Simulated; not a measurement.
# Ta3N: geometry relaxation (part 1 of 2)

System: Ta3N (slab, 4 atoms in the cell).
Method: DFT PBE, scalar-relativistic, plane waves, PAW, PAW set soft_1, no spin polarisation.

The structure derives from an entry of the Crystallography Open Database. The input holds or restrains some coordinates. Forces given for the steps count only the free coordinates. Figures and captions count atoms from 1; the log counts them from 0 in places.

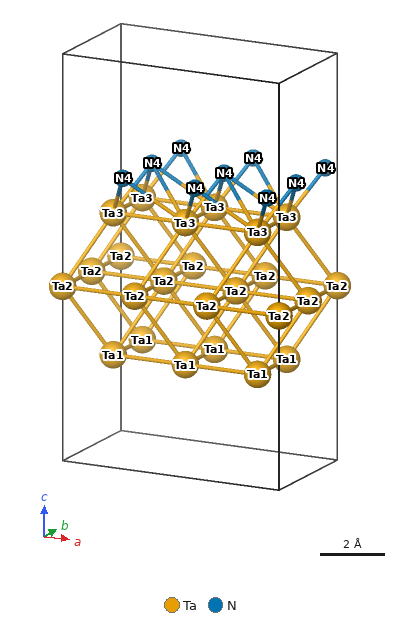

The starting structure (ball-and-stick view of the 3 × 2 repeat of the cell, with the vacuum cut short, seen slightly off an axis; atoms are numbered from 1 in the order of the input). An atom can appear more than once, as a periodic image.

**Input**
```yaml
crystal:
  lattice:
    - [2.8743098524, 0.0, 0.0]
    - [-0.9581032841, 2.7099253172, 0.0]
    - [0.0, 0.0, 20.026689704]
  atoms:
    - { symbol: Ta, position: [0.5, 0.5, 0.1997334587] }
    - { symbol: Ta, position: [0.0, 0.0, 0.3127671377] }
    - { symbol: Ta, position: [0.5, 0.5, 0.4257663064] }
    - { symbol: "N", position: [0.8333333333, 1.0, 0.4976703515] }
basis:
  ecutwfc: 420
kpoints:
  mp_grid: { grid: [10, 10, 1] }
hamiltonian:
  xc: pbe
  pseudopotentials: { kind: paw, paw: { folder: soft_1 } }
scf:
  occupations: { method: gaussian, width: 0.1 }
output:
  forces: true
  eigenvalues: true
relax:
  adjacent_minimum: "off"
  f_tol: 0.025
  max_steps: 16
  constraints: [{ sites: [0, 1, 2] }, { sites: [3], fix: xy }]
efield:
  axis: 3
  dipole_correction: true
  ramp_width: 0.04
```

Machine: 1 thread of Arm Neoverse V2, 24 GiB of memory available, shared host.

Launched with:
```bash
dft run input.yaml --threads 1 --pin off --max-ram 3072MiB --backend cpu --events-out ev --progress --plain --runs-dir out
```

**What the program printed**
```
Engine: dft, aarch64-unknown-linux-gnu
Pseudopotentials: kind: paw
Pseudopotential: Ta, paw, valence charge 13, recommended cutoff 420 eV (normal), [file]
Pseudopotential: N, paw, valence charge 5, recommended cutoff 420 eV (normal), [file]
Functional definition: PBE
  parameter kappa = 0.804
  parameter beta = 0.06672455060314922
  exchange = pbe_x(kappa = kappa, mu = beta*pi^2/3)
  correlation = pbe_c(beta = beta)
Crystal: 4 atoms, lattice volume = 155.991 Å³
Basis set: ecut = 420 eV, 3057 PW (Γ), exchange–correlation on 40×40×270 points (8 copies of the dense FFT grid, shifted against one another)
Bands: 27, of which v1, the nominal top of the filled ones, is band 22 counted from 1 (21 counted from 0)
Symmetry: 1 space group operations
Space group: P1 (ITA 1), of the structure as read, at distance tolerance 5.4e-5 Å
k-points: 52 of 100 (time reversal used)
Non-local potential: Ta, projectors of the file, l = 0: 3, l = 1: 2, l = 2: 2, l = 3: 1
Non-local potential: N, projectors of the file, l = 0: 2, l = 1: 2, l = 2: 1
PAW form: soft (Blöchl's): semilocal exchange-correlation on the pseudo side does not see the compensation charge
PAW one-centre angular grid: Ta, 590 points (default); XC on 64 Gauss nodes
PAW one-centre angular grid: N, 110 points (default); XC on 64 Gauss nodes
Initial density: superposition of atomic densities (neutral atoms: chi_scale 0, normalization atom)
Initial wavefunctions: pseudopotential atomic-orbital guess
Functional: x = pbe(κ = 0.804, μ = 0.2195149727645171), c = pbe(β = 0.06672455060314922)
SCF iter   1: F=—  HF=-30184.175660 eV  |F-HF|=—  |Δ(HF+E_count)|=         —  Δρ=6.89e-2  dr2=4.70e1  ethr=3.10e-3  p=0.000 e·Å  D=3.17e-6 V/Å  ΔV_dip=-0.00 eV  dr2_dipole=2.30e1  V_vac-E_F(+/−)=7.74/7.74 eV  ⟨swp⟩=7.5  Hψ=7067  notcnv=0
efield: sawtooth ramp at fractional position 0.8287 (placed from the atoms, in the widest stretch of the axis that holds none; the zero of the levels goes with the place), width 0.0400; the density the first Hamiltonian is built on has a dipole p = 0.000 e·Å; the dipole correction subtracts the counter field D = 3.17e-6 V/Å, which shifts the + side's vacuum level by -0.00 eV against the − side's; the planar-averaged density in the ramp window peaks in size at 2.5e-6 e/Å³
preconditioner: auto → LDOS  [metal: Δε(μ)=0.014 eV  Ē_g=5.955 eV  σ=0.100 eV  W_gap=0.08  n_scr=14 (ndim 8)  ℏωp=13.3 eV  f_vac=0.522  D(μ)=3.02/eV (n_scr^D=10)  β→1.0]
SCF iter   2: F=—  HF=-30183.384767 eV  |F-HF|=—  |Δ(HF+E_count)|=   7.91e-1  Δρ=5.13e-2  dr2=4.14e1  ethr=3.10e-3  p=-0.302 e·Å  D=-3.51e-1 V/Å  ΔV_dip=7.02 eV  dr2_dipole=2.22e1  V_vac-E_F(+/−)=7.98/0.96 eV  ⟨swp⟩=7.1  Hψ=4629  notcnv=0  defer=24
SCF iter   3: F=—  HF=-30181.412418 eV  |F-HF|=—  |Δ(HF+E_count)|=    1.97e0  Δρ=1.01e-2  dr2=2.97e-1  ethr=3.10e-3  p=-0.114 e·Å  D=-1.32e-1 V/Å  ΔV_dip=2.64 eV  dr2_dipole=1.03e-1  V_vac-E_F(+/−)=7.62/4.98 eV  ⟨swp⟩=5.5  Hψ=4220  notcnv=0  defer=12
SCF iter   4: F=—  HF=-30181.383802 eV  |F-HF|=—  |Δ(HF+E_count)|=   2.86e-2  Δρ=2.66e-3  dr2=2.15e-2  ethr=6.76e-4  p=-0.126 e·Å  D=-1.46e-1 V/Å  ΔV_dip=2.93 eV  dr2_dipole=5.85e-5  V_vac-E_F(+/−)=7.66/4.72 eV  ⟨swp⟩=2.6  Hψ=2504  notcnv=0  defer=16
SCF iter   5: F=—  HF=-30181.382031 eV  |F-HF|=—  |Δ(HF+E_count)|=   1.77e-3  Δρ=6.86e-4  dr2=8.41e-4  ethr=4.88e-5  p=-0.123 e·Å  D=-1.43e-1 V/Å  ΔV_dip=2.87 eV  dr2_dipole=6.31e-5  V_vac-E_F(+/−)=7.59/4.72 eV  ⟨swp⟩=3.3  Hψ=2777  notcnv=0  defer=16
SCF iter   6: F=—  HF=-30181.382117 eV  |F-HF|=—  |Δ(HF+E_count)|=   8.63e-5  Δρ=2.27e-4  dr2=6.76e-5  ethr=1.91e-6  p=-0.121 e·Å  D=-1.41e-1 V/Å  ΔV_dip=2.82 eV  dr2_dipole=4.92e-8  V_vac-E_F(+/−)=7.56/4.74 eV  ⟨swp⟩=2.3  Hψ=2271  notcnv=0  defer=16
SCF iter   7: F=-30181.382172 eV  HF=-30181.382173 eV  |F-HF|=1.04e-6  |Δ(HF+E_count)|=   5.59e-5  Δρ=7.15e-5  dr2=1.09e-5  ethr=3.55e-8  p=-0.121 e·Å  D=-1.40e-1 V/Å  ΔV_dip=2.81 eV  dr2_dipole=1.88e-6  V_vac-E_F(+/−)=7.55/4.75 eV  ⟨swp⟩=12.8  Hψ=8541  notcnv=0
SCF 1 converged in 7 iterations: F = -30181.382172 eV  dr2 = 1.09e-5
  greatest PAW one-centre occupation: 0.999 electrons in one spin orbital (limit 2), on the Ta atom at site 2 (counted from 0), in its partial waves of l = 0
relax step   1: F+E_penalty+E_count = -30181.38217226 eV  Δ(F+E_penalty+E_count) = +0.000e0 eV  max|allowed force component| = 4.074e0 eV/Å  Δτ_max = 0.0000 Å  (7 SCF iters, dr2 threshold 1.56e-5 eV, accepted)
Initial density: handed on by an earlier stage of this run
Initial wavefunctions: those handed on with the density
iter 1 solved again at ethr=2.39e-3 eV; its pass at ethr=3.10e-3 eV (dr2=1.05e0 eV) is discarded
SCF iter   1: F=—  HF=-30182.149821 eV  |F-HF|=—  |Δ(HF+E_count)|=         —  Δρ=1.89e-2  dr2=1.13e0  ethr=2.39e-3  p=-0.121 e·Å  D=-1.40e-1 V/Å  ΔV_dip=2.81 eV  dr2_dipole=2.83e-1  V_vac-E_F(+/−)=7.60/4.80 eV  ⟨swp⟩=1.0  Hψ=5425  notcnv=0  defer=18
efield: sawtooth ramp at fractional position 0.8287 (handed on by an earlier solve), width 0.0400; the density the first Hamiltonian is built on has a dipole p = -0.121 e·Å; the dipole correction subtracts the counter field D = -1.40e-1 V/Å, which shifts the + side's vacuum level by +2.81 eV against the − side's; the planar-averaged density in the ramp window peaks in size at 3.2e-6 e/Å³
preconditioner: auto → LDOS  [metal: Δε(μ)=0.009 eV  Ē_g=5.556 eV  σ=0.100 eV  W_gap=0.05  n_scr=14 (ndim 8)  ℏωp=13.3 eV  f_vac=0.539  D(μ)=3.79/eV (n_scr^D=12)  β→1.0]
SCF iter   2: F=—  HF=-30182.057181 eV  |F-HF|=—  |Δ(HF+E_count)|=   9.26e-2  Δρ=6.76e-3  dr2=4.49e-2  ethr=2.39e-3  p=-0.095 e·Å  D=-1.10e-1 V/Å  ΔV_dip=2.20 eV  dr2_dipole=1.43e-3  V_vac-E_F(+/−)=6.93/4.73 eV  ⟨swp⟩=2.1  Hψ=2145  notcnv=0  defer=18
SCF iter   3: F=—  HF=-30182.051211 eV  |F-HF|=—  |Δ(HF+E_count)|=   5.97e-3  Δρ=2.69e-3  dr2=1.83e-2  ethr=1.02e-4  p=-0.106 e·Å  D=-1.23e-1 V/Å  ΔV_dip=2.47 eV  dr2_dipole=2.33e-3  V_vac-E_F(+/−)=7.20/4.73 eV  ⟨swp⟩=3.0  Hψ=3035  notcnv=0  defer=20
SCF iter   4: F=—  HF=-30182.048891 eV  |F-HF|=—  |Δ(HF+E_count)|=   2.32e-3  Δρ=1.23e-3  dr2=4.03e-3  ethr=4.16e-5  p=-0.105 e·Å  D=-1.22e-1 V/Å  ΔV_dip=2.44 eV  dr2_dipole=6.16e-4  V_vac-E_F(+/−)=7.17/4.73 eV  ⟨swp⟩=2.0  Hψ=1750  notcnv=0  defer=20
SCF iter   5: F=—  HF=-30182.048384 eV  |F-HF|=—  |Δ(HF+E_count)|=   5.07e-4  Δρ=3.32e-4  dr2=3.02e-4  ethr=9.16e-6  p=-0.104 e·Å  D=-1.21e-1 V/Å  ΔV_dip=2.41 eV  dr2_dipole=4.47e-5  V_vac-E_F(+/−)=7.14/4.73 eV  ⟨swp⟩=2.0  Hψ=1824  notcnv=0  defer=20
SCF iter   6: F=—  HF=-30182.048326 eV  |F-HF|=—  |Δ(HF+E_count)|=   5.75e-5  Δρ=1.03e-4  dr2=1.88e-5  ethr=2.27e-7  p=-0.104 e·Å  D=-1.20e-1 V/Å  ΔV_dip=2.41 eV  dr2_dipole=1.10e-7  V_vac-E_F(+/−)=7.13/4.72 eV  ⟨swp⟩=9.7  Hψ=8301  notcnv=0
SCF iter   7: F=-30182.048324 eV  HF=-30182.048324 eV  |F-HF|=3.37e-7  |Δ(HF+E_count)|=   2.70e-6  Δρ=1.25e-5  dr2=1.95e-7  ethr=4.26e-8  p=-0.103 e·Å  D=-1.20e-1 V/Å  ΔV_dip=2.40 eV  dr2_dipole=6.33e-10  V_vac-E_F(+/−)=7.13/4.73 eV  ⟨swp⟩=6.9  Hψ=5353  notcnv=0
SCF 2 converged in 7 iterations: F = -30182.048324 eV  dr2 = 1.95e-7
relax step   2: F+E_penalty+E_count = -30182.04832391 eV  Δ(F+E_penalty+E_count) = -6.662e-1 eV  max|allowed force component| = 2.548e0 eV/Å  Δτ_max = 0.1950 Å  (7 SCF iters, dr2 threshold 1.00e-4 eV, accepted)
iter 1 solved again at ethr=1.14e-3 eV; its pass at ethr=3.10e-3 eV (dr2=5.00e-1 eV) is discarded
SCF iter   1: F=—  HF=-30182.377824 eV  |F-HF|=—  |Δ(HF+E_count)|=         —  Δρ=1.56e-2  dr2=5.48e-1  ethr=1.14e-3  p=-0.103 e·Å  D=-1.20e-1 V/Å  ΔV_dip=2.40 eV  dr2_dipole=6.80e-2  V_vac-E_F(+/−)=7.16/4.76 eV  ⟨swp⟩=1.8  Hψ=6005  notcnv=0  defer=21
efield: sawtooth ramp at fractional position 0.8287 (handed on by an earlier solve), width 0.0400; the density the first Hamiltonian is built on has a dipole p = -0.103 e·Å; the dipole correction subtracts the counter field D = -1.20e-1 V/Å, which shifts the + side's vacuum level by +2.40 eV against the − side's; the planar-averaged density in the ramp window peaks in size at 5.8e-6 e/Å³
preconditioner: auto → LDOS  [metal: Δε(μ)=0.050 eV  Ē_g=5.845 eV  σ=0.100 eV  W_gap=0.27  n_scr=14 (ndim 8)  ℏωp=13.3 eV  f_vac=0.547  D(μ)=3.03/eV (n_scr^D=10)  β→1.0]
SCF iter   2: F=—  HF=-30182.308374 eV  |F-HF|=—  |Δ(HF+E_count)|=   6.94e-2  Δρ=7.96e-3  dr2=9.27e-2  ethr=1.14e-3  p=-0.057 e·Å  D=-6.59e-2 V/Å  ΔV_dip=1.32 eV  dr2_dipole=4.17e-4  V_vac-E_F(+/−)=6.05/4.73 eV  ⟨swp⟩=3.1  Hψ=2641  notcnv=0  defer=22
SCF iter   3: F=—  HF=-30182.282329 eV  |F-HF|=—  |Δ(HF+E_count)|=   2.60e-2  Δρ=1.28e-3  dr2=4.21e-3  ethr=2.11e-4  p=-0.076 e·Å  D=-8.85e-2 V/Å  ΔV_dip=1.77 eV  dr2_dipole=4.91e-4  V_vac-E_F(+/−)=6.51/4.74 eV  ⟨swp⟩=2.7  Hψ=2637  notcnv=0  defer=22
SCF iter   4: F=—  HF=-30182.281422 eV  |F-HF|=—  |Δ(HF+E_count)|=   9.07e-4  Δρ=2.14e-4  dr2=1.59e-4  ethr=9.57e-6  p=-0.075 e·Å  D=-8.74e-2 V/Å  ΔV_dip=1.75 eV  dr2_dipole=3.46e-5  V_vac-E_F(+/−)=6.49/4.74 eV  ⟨swp⟩=3.0  Hψ=2313  notcnv=0  defer=22
SCF iter   5: F=-30182.281419 eV  HF=-30182.281419 eV  |F-HF|=2.91e-7  |Δ(HF+E_count)|=   2.62e-6  Δρ=6.52e-5  dr2=6.07e-6  ethr=2.27e-7  p=-0.076 e·Å  D=-8.76e-2 V/Å  ΔV_dip=1.76 eV  dr2_dipole=2.47e-9  V_vac-E_F(+/−)=6.49/4.74 eV  ⟨swp⟩=9.7  Hψ=8310  notcnv=0
SCF 3 converged in 5 iterations: F = -30182.281419 eV  dr2 = 6.07e-6
relax step   3: F+E_penalty+E_count = -30182.28141923 eV  Δ(F+E_penalty+E_count) = -2.331e-1 eV  max|allowed force component| = 3.991e-1 eV/Å  Δτ_max = 0.1950 Å  (5 SCF iters, dr2 threshold 1.00e-4 eV, accepted)
SCF iter   1: F=—  HF=-30182.287353 eV  |F-HF|=—  |Δ(HF+E_count)|=         —  Δρ=1.87e-3  dr2=6.29e-3  ethr=2.04e-4  p=-0.076 e·Å  D=-8.76e-2 V/Å  ΔV_dip=1.76 eV  dr2_dipole=1.64e-4  V_vac-E_F(+/−)=6.49/4.74 eV  ⟨swp⟩=2.0  Hψ=2965  notcnv=0  defer=17
efield: sawtooth ramp at fractional position 0.8287 (handed on by an earlier solve), width 0.0400; the density the first Hamiltonian is built on has a dipole p = -0.076 e·Å; the dipole correction subtracts the counter field D = -8.76e-2 V/Å, which shifts the + side's vacuum level by +1.76 eV against the − side's; the planar-averaged density in the ramp window peaks in size at 6.3e-6 e/Å³
preconditioner: auto → LDOS  [metal: Δε(μ)=0.039 eV  Ē_g=5.723 eV  σ=0.100 eV  W_gap=0.22  n_scr=14 (ndim 8)  ℏωp=13.3 eV  f_vac=0.546  D(μ)=3.46/eV (n_scr^D=12)  β→1.0]
SCF iter   2: F=—  HF=-30182.286107 eV  |F-HF|=—  |Δ(HF+E_count)|=   1.25e-3  Δρ=9.68e-4  dr2=1.51e-3  ethr=1.43e-5  p=-0.082 e·Å  D=-9.50e-2 V/Å  ΔV_dip=1.90 eV  dr2_dipole=8.11e-6  V_vac-E_F(+/−)=6.64/4.74 eV  ⟨swp⟩=3.1  Hψ=2641  notcnv=0  defer=18
SCF iter   3: F=—  HF=-30182.285675 eV  |F-HF|=—  |Δ(HF+E_count)|=   4.33e-4  Δρ=1.19e-4  dr2=2.70e-5  ethr=3.43e-6  p=-0.080 e·Å  D=-9.23e-2 V/Å  ΔV_dip=1.85 eV  dr2_dipole=6.74e-7  V_vac-E_F(+/−)=6.59/4.74 eV  ⟨swp⟩=2.7  Hψ=2080  notcnv=0  defer=18
iter 4 did not close the SCF: its close was put off until two iterations running show no level that it waits for move by more than its bar (scf_convergence_deferred on its scf_iter line)
SCF iter   4: F=-30182.285669 eV  HF=-30182.285669 eV  |F-HF|=2.05e-7  |Δ(HF+E_count)|=   5.43e-6  Δρ=2.44e-5  dr2=1.38e-6  ethr=2.26e-8  p=-0.080 e·Å  D=-9.25e-2 V/Å  ΔV_dip=1.85 eV  dr2_dipole=1.46e-7  V_vac-E_F(+/−)=6.59/4.74 eV  ⟨swp⟩=11.3  Hψ=7886  notcnv=0
SCF iter   5: F=-30182.285670 eV  HF=-30182.285670 eV  |F-HF|=2.46e-8  |Δ(HF+E_count)|=   7.43e-7  Δρ=5.76e-6  dr2=7.74e-8  ethr=3.14e-9  p=-0.080 e·Å  D=-9.25e-2 V/Å  ΔV_dip=1.85 eV  dr2_dipole=1.38e-8  V_vac-E_F(+/−)=6.59/4.74 eV  ⟨swp⟩=2.4  Hψ=4938  notcnv=0
SCF 4 converged in 5 iterations: F = -30182.285670 eV  dr2 = 7.74e-8
```

Time and hardware: the PBE relaxation behind this (4 atoms in its input) took 1.9 min of wall time on one thread of Arm Neoverse V2. The machine was shared, so the time is rough. The program was a development build.
